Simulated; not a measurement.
# Dielectric function and optical constants of CsNiI3

What colour and refractive index does CsNiI3 have at this level of theory?

Program: an electronic-structure code. Level of theory: DFT, PBE, plane-wave PAW, default files, scalar-relativistic, independent-particle optical response without local fields. Results are calculated unless marked as measured.

In doubt: warnings of the run leave room for a lower electronic state, so energies may not be the lowest and differences between runs may mislead.

## 1. The structure

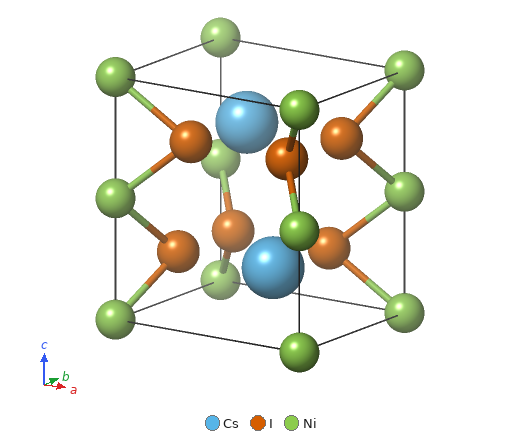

Start, viewed slightly off an axis; caesium blue, iodine orange, nickel green. Bonds to atoms that aren't drawn are left out. Some periodic images of atoms are drawn too.

## 2. Ground state and bands

The self-consistent density comes first; it also tells whether there is a gap, which decides the occupations and the need for a Drude term.

This step: DFT, PBE, plane-wave PAW, default files, scalar-relativistic, ground state.

Contents of input.yaml:

```yaml
crystal:
  lattice:
    - [7.9469, 0.0, 0.0]
    - [-3.97345, 6.8822172813, 0.0]
    - [0.0, 0.0, 6.6575]
  atoms:
    - { symbol: Cs, position: [0.6666666667, 0.3333333333, 0.25] }
    - { symbol: Cs, position: [0.3333333333, 0.6666666667, 0.75] }
    - { symbol: I, position: [0.3189499999, 0.159475, 0.75] }
    - { symbol: I, position: [0.159475, 0.840525, 0.25] }
    - { symbol: I, position: [0.840525, 0.6810500001, 0.75] }
    - { symbol: I, position: [0.6810500001, 0.840525, 0.25] }
    - { symbol: I, position: [0.840525, 0.159475, 0.75] }
    - { symbol: I, position: [0.159475, 0.3189499999, 0.25] }
    - { symbol: Ni, position: [0.0, 0.0, 0.5], spin: 1.0 }
    - { symbol: Ni, position: [0.0, 0.0, 0.0], spin: 1.0 }
magnetization:
  spin_polarized: true
kpoints:
  mp_grid: { grid: [4, 4, 4] }
  band_path:
    path:
      - [[0.0, 0.0, 0.0], [0.5, 0.0, 0.0], [0.33333333, 0.33333333, 0.0], [0.0, 0.0, 0.0], [0.0, 0.0, 0.5], [0.5, 0.0, 0.5], [0.33333333, 0.33333333, 0.5], [0.0, 0.0, 0.5]]
      - [[0.5, 0.0, 0.5], [0.5, 0.0, 0.0]]
      - [[0.33333333, 0.33333333, 0.0], [0.33333333, 0.33333333, 0.5]]
    npoints: 6
scf:
  occupations: { method: fermi_dirac, width: 0.05 }
  n_extra_bands: 15
hamiltonian:
  xc: pbe
  pseudopotentials: { kind: paw }
output:
  forces: true
  stress: true
  populations: true
  write_bands: true
```

Launch:

```sh
> dft run input.yaml --threads 4 --pin off --max-ram 8192MiB --backend cpu --events-out ev --progress --plain --runs-dir out
```

Numbers of over 12 decimals in the logs are rounded to 6 here.

Log:

```text
Warning: the band count 93 (scf.n_extra_bands) hosts the net moment |M| = 2.0000 μB (N_el = 156) but caps the reachable moment at 2·n_bands − N_el = 30.0000 μB, below the 95 bands that the automatic rule leaves for it — a moment growing past the seed, or the majority channel's smearing tail, pins there with fewer empty majority states than that count leaves; raise or omit scf.n_extra_bands unless the cap is intended
scf.n_extra_bands = 15 over 78 filled bands (N_el = 156.0): the run solves 93 bands
Engine: dft, x86_64-unknown-linux-gnu
Pseudopotentials: kind: paw
Pseudopotential: Cs, paw, valence charge 9, recommended cutoff 420 eV (normal), Cs.paw
Pseudopotential: I, paw, valence charge 17, recommended cutoff 420 eV (normal), I.paw
Pseudopotential: Ni, paw, valence charge 18, recommended cutoff 420 eV (normal), Ni.paw
Functional definition: PBE
  parameter kappa = 0.804
  parameter beta = 0.066725
  exchange = pbe_x(kappa = kappa, mu = beta*pi^2/3)
  correlation = pbe_c(beta = beta)
Crystal: 10 atoms, lattice volume = 364.114 Å³
Basis set: ecut = 420 eV, 7109 PW (Γ), exchange–correlation on 108×108×90 points (8 copies of the dense FFT grid, shifted against one another)
Bands: 93, of which v1, the nominal top of the filled ones, is band 78 counted from 1 (77 counted from 0)
Symmetry: 24 space group operations
Space group: P63/mmc (ITA 194), of the structure as read, at distance tolerance 7.1e-5 Å
Magnetic group: BNS 194.263 (UNI 1493), of the structure as read, at distance tolerance 7.1e-5 Å
k-points: 12 of 64
Non-local potential: Cs, projectors of the file, l = 0: 3, l = 1: 2, l = 2: 2, l = 3: 2
Non-local potential: I, projectors of the file, l = 0: 2, l = 1: 2, l = 2: 2, l = 3: 2
Non-local potential: Ni, projectors of the file, l = 0: 3, l = 1: 2, l = 2: 3, l = 3: 1
PAW form: soft (Blöchl's): semilocal exchange-correlation on the pseudo side does not see the compensation charge
PAW one-centre angular grid: Cs, 194 points (default); XC on 64 Gauss nodes
PAW one-centre angular grid: I, 590 points (default); XC on 64 Gauss nodes
PAW one-centre angular grid: Ni, 590 points (default); XC on 64 Gauss nodes
Initial density: superposition of atomic densities (chi_scale 0.1, normalization cell, long waves kept (reshape's long-wave potential 0.01 eV rms))
Starting moments: Σ|m| = 2 μB on 2 of 10 sites
Initial wavefunctions: pseudopotential atomic-orbital guess
Functional: x = pbe(κ = 0.804, μ = 0.219515), c = pbe(β = 0.066725)
SCF iter   1: F=—  HF=-68104.737686 eV  |F-HF|=—  |Δ(HF+E_count)|=         —  Δρ=6.89e-2 (↑3.74e-2 ↓6.89e-2)  dr2=3.67e1  dr2_m=9.18e-1  M=1.593 μB ∫|m|=1.596 μB  β_m=0.30  ethr=3.10e-3  ⟨swp⟩=7.1  Hψ=8658  notcnv=0  defer=70
Mixer restart at iter 1: flushing history
preconditioner: auto → Kerker (q_TF=auto, 2.369 Å⁻¹)  [metal: Δε(μ)=0.016 eV  Ē_g=8.527 eV  σ=0.050 eV  W_gap=0.08  n_scr=70 (ndim 8)  ℏωp=17.0 eV  f_vac=0.042  D(μ)=11.74/eV (n_scr^D=70)]
spin=Collinear: Kerker preconditioning applied to the charge; magnetization (m = ρ↑ − ρ↓) channel mixes plain (no charge-response kernel on spin).
SCF iter   2: F=—  HF=-68106.725743 eV  |F-HF|=—  |Δ(HF+E_count)|=    1.99e0  Δρ=2.59e-2 (↑1.83e-2 ↓2.59e-2)  dr2=4.44e0  dr2_m=1.08e0  M=3.539 μB ∫|m|=3.560 μB  β_m=0.31  ethr=3.10e-3  ⟨swp⟩=3.3  Hψ=5230  notcnv=0  defer=148
SCF iter   3: F=—  HF=-68106.037657 eV  |F-HF|=—  |Δ(HF+E_count)|=   6.88e-1  Δρ=1.62e-2 (↑1.62e-2 ↓1.58e-2)  dr2=3.45e0  dr2_m=4.67e-1  M=3.598 μB ∫|m|=3.631 μB  β_m=0.32  ethr=2.85e-3  ⟨swp⟩=2.3  Hψ=2761  notcnv=0  defer=144
SCF iter   4: F=—  HF=-68105.739812 eV  |F-HF|=—  |Δ(HF+E_count)|=   2.98e-1  Δρ=1.42e-2 (↑5.89e-3 ↓1.42e-2)  dr2=1.24e0  dr2_m=2.43e-1  M=3.924 μB ∫|m|=4.013 μB  β_m=0.61  ethr=2.21e-3  ⟨swp⟩=3.1  Hψ=3137  notcnv=0  defer=144
SCF iter   5: F=—  HF=-68105.251184 eV  |F-HF|=—  |Δ(HF+E_count)|=   4.89e-1  Δρ=3.49e-3 (↑2.24e-3 ↓3.49e-3)  dr2=2.88e-1  dr2_m=1.47e-2  M=3.982 μB ∫|m|=4.133 μB  β_m=0.76  ethr=7.93e-4  ⟨swp⟩=4.0  Hψ=3779  notcnv=0  defer=142
SCF iter   6: F=—  HF=-68105.143780 eV  |F-HF|=—  |Δ(HF+E_count)|=         —  Δρ=9.48e-4 (↑9.16e-4 ↓9.48e-4)  dr2=5.54e-2  dr2_m=5.14e-5  M=3.991 μB ∫|m|=4.169 μB  β_m=0.76  ethr=1.84e-4  ⟨swp⟩=4.2  Hψ=3699  notcnv=0  defer=142
Mixer restart at iter 6: flushing history
SCF iter   7: F=—  HF=-68105.150291 eV  |F-HF|=—  |Δ(HF+E_count)|=   6.51e-3  Δρ=3.98e-3 (↑1.66e-3 ↓3.98e-3)  dr2=7.74e-2  dr2_m=5.26e-3  M=3.985 μB ∫|m|=4.154 μB  β_m=0.48  ethr=3.55e-5  ⟨swp⟩=2.2  Hψ=4415  notcnv=0  defer=142
SCF iter   8: F=—  HF=-68105.147261 eV  |F-HF|=—  |Δ(HF+E_count)|=   3.03e-3  Δρ=9.88e-4 (↑5.53e-4 ↓9.88e-4)  dr2=1.63e-2  dr2_m=1.04e-3  M=3.987 μB ∫|m|=4.158 μB  β_m=0.34  ethr=3.55e-5  ⟨swp⟩=2.0  Hψ=4458  notcnv=0  defer=142
SCF iter   9: F=—  HF=-68105.148376 eV  |F-HF|=—  |Δ(HF+E_count)|=   1.11e-3  Δρ=8.56e-4 (↑3.50e-4 ↓8.56e-4)  dr2=8.85e-3  dr2_m=6.57e-4  M=3.985 μB ∫|m|=4.155 μB  β_m=0.70  ethr=1.04e-5  ⟨swp⟩=1.0  Hψ=2232  notcnv=0  defer=142
SCF iter  10: F=—  HF=-68105.146893 eV  |F-HF|=—  |Δ(HF+E_count)|=   1.48e-3  Δρ=7.39e-4 (↑2.58e-4 ↓7.39e-4)  dr2=3.64e-3  dr2_m=2.31e-4  M=3.985 μB ∫|m|=4.157 μB  β_m=0.85  ethr=5.67e-6  ⟨swp⟩=2.0  Hψ=3048  notcnv=0  defer=142
SCF iter  11: F=—  HF=-68105.146798 eV  |F-HF|=—  |Δ(HF+E_count)|=   9.50e-5  Δρ=1.39e-4 (↑4.24e-5 ↓1.39e-4)  dr2=1.99e-4  dr2_m=1.21e-5  M=3.985 μB ∫|m|=4.156 μB  β_m=0.92  ethr=2.33e-6  ⟨swp⟩=2.0  Hψ=2854  notcnv=0  defer=142
SCF iter  12: F=—  HF=-68105.146770 eV  |F-HF|=—  |Δ(HF+E_count)|=   2.80e-5  Δρ=2.32e-5 (↑1.06e-5 ↓2.32e-5)  dr2=6.11e-6  dr2_m=4.49e-7  M=3.985 μB ∫|m|=4.156 μB  β_m=0.96  ethr=1.28e-7  ⟨swp⟩=2.0  Hψ=3070  notcnv=0  defer=142
SCF iter  13: F=—  HF=-68105.146775 eV  |F-HF|=—  |Δ(HF+E_count)|=   5.69e-6  Δρ=8.21e-6 (↑5.06e-6 ↓8.21e-6)  dr2=8.23e-7  dr2_m=1.71e-8  M=3.985 μB ∫|m|=4.157 μB  β_m=0.95  ethr=3.92e-9  ⟨swp⟩=2.0  Hψ=3214  notcnv=0  defer=142
SCF iter  14: F=-68105.146776 eV  HF=-68105.146776 eV  |F-HF|=8.50e-8  |Δ(HF+E_count)|=   1.59e-7  Δρ=2.71e-6 (↑2.27e-6 ↓2.71e-6)  dr2=8.76e-8  dr2_m=1.09e-8  M=3.985 μB ∫|m|=4.157 μB  ethr=6.41e-11  ⟨swp⟩=16.5  Hψ=15069  notcnv=0
SCF 1 converged in 14 iterations: F = -68105.146776 eV  dr2 = 8.76e-8
  greatest PAW one-centre occupation: 1.002 electrons in one spin orbital (limit 2), on the Ni atom at site 9 (counted from 0), in its partial waves of l = 1
WARN: an SCF from antiferromagnetic starting moments (0.00, 0.00, 0.00, 0.00, 0.00, 0.00, 0.00, 0.00, -1.26, 1.26 Bohr magnetons, atom by atom) was not made, by what the run has read of turns of its moments that order reads lower: the deck asks for what bars it, or types moments that do (magnetization.spin_polarized, in the input reference, names some of the keys), or the run goes by scf.lower_state_search: light, the default, which as a rule tries one only behind a close that has lost an order of both signs, or on which an open d or half-filled 4f shell of a PAW file has lost a moment that was set nearer to Hund's than to what is left; [rest of the remark cut]
NSCF: frozen V_eff on 57 k-points
SCF converged after 14 iterations
Magnetization: 3.9852 μB (79.9926 up, 76.0074 down)
Absolute magnetization: 4.1569 μB (∫|ρ↑−ρ↓|, with the PAW one-centre terms)
Spin contamination: 0.0090 ħ² per cell (⟨S²⟩ above its minimum at these occupations)
Per-site moments (μB) at R_I (Å): [(0.00947922, 1.639557), (0.00947922, 1.639557), (0.141443, 1.136326), (0.141443, 1.136326), (0.141443, 1.136326), (0.141443, 1.136326), (0.141443, 1.136326), (0.141443, 1.136326), (1.281195, 1.136326), (1.281195, 1.136326)]
Free energy (F): -68105.146776 eV
Harris-Foulkes:  -68105.146776 eV  (|F-HF|=8.50e-8)
Internal energy: -68105.142862 eV  (E = F + TS)
E sigma→0 (E₀):  -68105.144819 eV
Entropy (-TS):   -0.003914 eV (-0.391 meV/atom)
Fermi energy:    6.679875 eV
--- Per-component energies (eV) ---
  E_band       = -3271.806545
  E_kinetic    = 1978.552377
  E_local      = -27319.898546  (includes V_loc(G=0)·N_el)
  E_nonlocal   = 805.599713
  E_hartree    = 13058.774812
  E_xc         = -1282.832739
  E_vxc        = -1238.104509  (∫ρ·V_xc dr)
  E_paw        = -42304.528993  (= ΣΔE_a)
  E_vpaw       = -3615.511587  (= ΣTr[D̂ρ^β])
  E_aug_tail   = 0.000926  (compensation charges beyond the density's cutoff)
  E_ewald      = -13040.810411
  E_smearing   = -0.003914  (= −TS)
  E_closure    = -0.000000  (closes the sum)
  Σ components = -68105.146776   (vs F -68105.146776, Δ=0.00e0)
--- Forces (eV/Å), atoms counted from 1 ---
  atom   1  Cs    -0.00000000    -0.00000000     0.00000000
  atom   2  Cs    -0.00000000     0.00000000     0.00000000
  atom   3  I     -0.06844435    -0.03951636     0.00000000
  atom   4  I     -0.06844435     0.03951636     0.00000000
  atom   5  I      0.00000000     0.07903273     0.00000000
  atom   6  I      0.06844435     0.03951636     0.00000000
  atom   7  I      0.06844435    -0.03951636     0.00000000
  atom   8  I     -0.00000000    -0.07903273     0.00000000
  atom   9  Ni     0.00000000    -0.00000000     0.00000000
  atom  10  Ni     0.00000000     0.00000000    -0.00000000
  max |Σ_I F_I| component: 2.78e-17 eV/Å
--- Stress (GPa, compression-positive) ---
        1.079651       0.000000       0.000000
       -0.000000       1.079651       0.000000
        0.000000       0.000000       1.191469
  P = ⅓ Tr σ = 1.1169 GPa (11.169 kbar)
--- Band table (eV; the first three rows and the last of 24) ---
  k-point 0 ↑: bands = [... 74 lower, 5.5684, 5.7914, 5.7914, 5.9259, 6.5426, 6.5426, 9.1704, 9.5806, ... 11 higher]
  k-point 1 ↑: bands = [... 74 lower, 5.6235, 5.7698, 5.9106, 5.9106, 6.4003, 6.4003, 8.8981, 9.9087, ... 11 higher]
  k-point 2 ↑: bands = [... 74 lower, 5.4553, 5.4553, 6.1145, 6.1145, 6.1145, 6.1145, 9.2700, 9.2700, ... 11 higher]
  k-point 11 ↓: bands = [... 74 lower, 5.7815, 5.7815, 7.0005, 7.0005, 7.1869, 7.1869, 10.3143, 10.3143, ... 11 higher]
--- Löwdin populations: 10 sites ---
  site symbol       q [e]    m [muB]
     0     Cs      8.3024     0.0066
     1     Cs      8.3024     0.0066
     2      I     17.3649     0.2547
     3      I     17.3649     0.2547
     4      I     17.3649     0.2547
     5      I     17.3649     0.2547
     6      I     17.3649     0.2547
     7      I     17.3649     0.2547
     8     Ni     17.3084     1.2239
     9     Ni     17.3084     1.2239
  spilling = 0.003777 (of n_electrons = 156.000000)
```

Run time: 2.8 min. Hardware: 4 threads of Intel Xeon at 2.50GHz (Skylake/Cascade Lake), shared host; peak memory 2.2 GiB.

This step gave:

| Property | Result |
| --- | --- |
| free energy | -68105.1468 eV |
| Fermi energy | 6.680 eV |
| gap by band count | 0.3371 eV |
| magnetization | 3.985 μB |
| absolute magnetization | 4.157 μB |
| electrons | 156 |
| symmetry operations | 24 |
| pressure | 1.117 GPa |
| volume | 364.1 Å³ |
| gap on the path | 0.3252 eV |

There is a gap, 0.33 eV on the path, so no carriers' term is needed. The cell is left with a pressure of 1.1 GPa and forces up to 0.08 eV/Å, as it stands unrelaxed at this level.

Both spins together. The electronic bands at the labelled points (eV, zero at the Fermi level; v1 is the highest filled band, c1 the lowest empty one):

| point | v4 | v3 | v2 | v1 | c1 | c2 | c3 | c4 |
| --- | --- | --- | --- | --- | --- | --- | --- | --- |
| Γ | -0.75 | -0.67 | -0.14 | -0.14 | 0.23 | 0.23 | 1.02 | 1.02 |
| M | -0.86 | -0.84 | -0.77 | -0.17 | 0.25 | 0.33 | 0.40 | 0.98 |
| K | -0.81 | -0.81 | -0.65 | -0.65 | 0.30 | 0.30 | 0.64 | 0.64 |
| Γ | -0.75 | -0.67 | -0.14 | -0.14 | 0.23 | 0.23 | 1.02 | 1.02 |
| A | -0.56 | -0.56 | -0.56 | -0.56 | 0.61 | 0.61 | 0.61 | 0.61 |
| L | -0.88 | -0.88 | -0.58 | -0.58 | 0.24 | 0.24 | 0.60 | 0.60 |
| H | -0.91 | -0.91 | -0.73 | -0.73 | 0.33 | 0.33 | 0.45 | 0.45 |
| A | -0.56 | -0.56 | -0.56 | -0.56 | 0.61 | 0.61 | 0.61 | 0.61 |
| jump to L | -0.88 | -0.88 | -0.58 | -0.58 | 0.24 | 0.24 | 0.60 | 0.60 |
| M | -0.86 | -0.84 | -0.77 | -0.17 | 0.25 | 0.33 | 0.40 | 0.98 |
| jump to K | -0.81 | -0.81 | -0.65 | -0.65 | 0.30 | 0.30 | 0.64 | 0.64 |
| H | -0.91 | -0.91 | -0.73 | -0.73 | 0.33 | 0.33 | 0.45 | 0.45 |

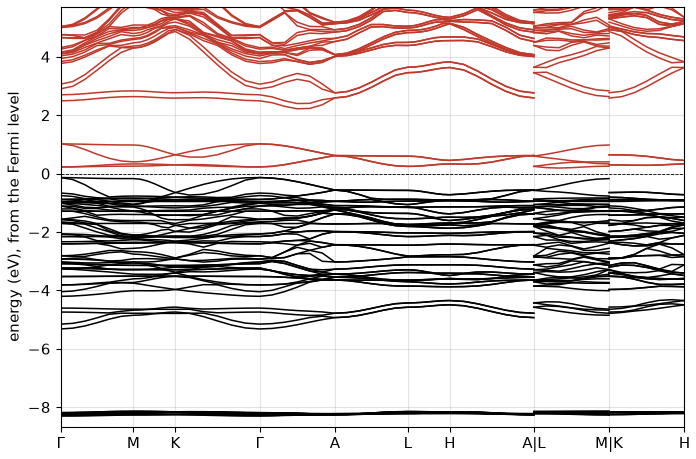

Electronic bands along the path; lines of filled and empty bands in two colours.

(Part 1 of 2 ends here.)

[Logs are printed without paths, hosts, clocks, repeated set-up lines and the standing remarks that a program may print on its own settings, such as how far it seeks lower states.]

[Hosts, paths, dates, database ids (printed as entryN), source tags and the programs' standing remarks are cut or masked in the printed files.]
